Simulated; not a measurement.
# Structure of C₃N₄

C₃N₄ in the cubic space group P4̄3m; a = 3.430 Å. The picture shows the structure after relaxing cell and atoms with PBEsol.

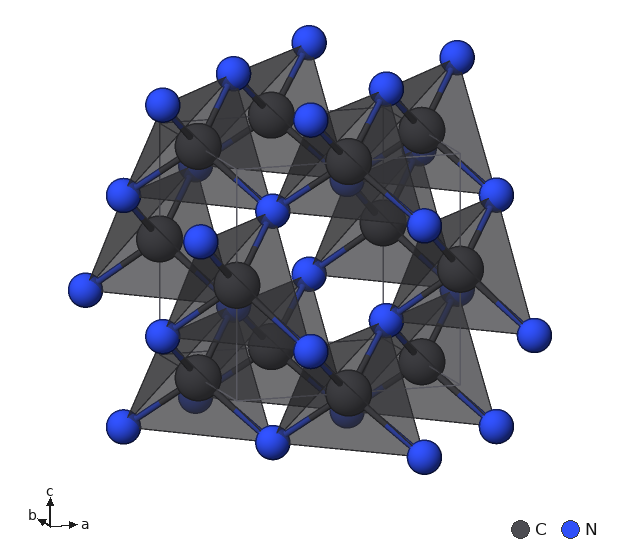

The C atoms sit inside the shaded polyhedra. Thin lines mark the conventional cell. Atoms beyond the cell are drawn where they complete the neighbours of those inside.

Around each C lie four N, at the corners of a tetrahedron, 1.48 Å away. The CN₄ tetrahedra share corners with one another. Each N is bound to three C. Taken together, the bonds run through the whole crystal in three dimensions.

With 1 formula unit in a cell of 40.4 Å³ the density is 3.79 g/cm³. The structure is taken as given: this run doesn't tell whether it is the form that the compound takes at room conditions.

Run time: 10 s on 4 threads of Arm Neoverse N1, overloaded host (cell relaxation, PBEsol, C3N4, 7 atoms, k-mesh 8×8×8, cutoff 420 eV).
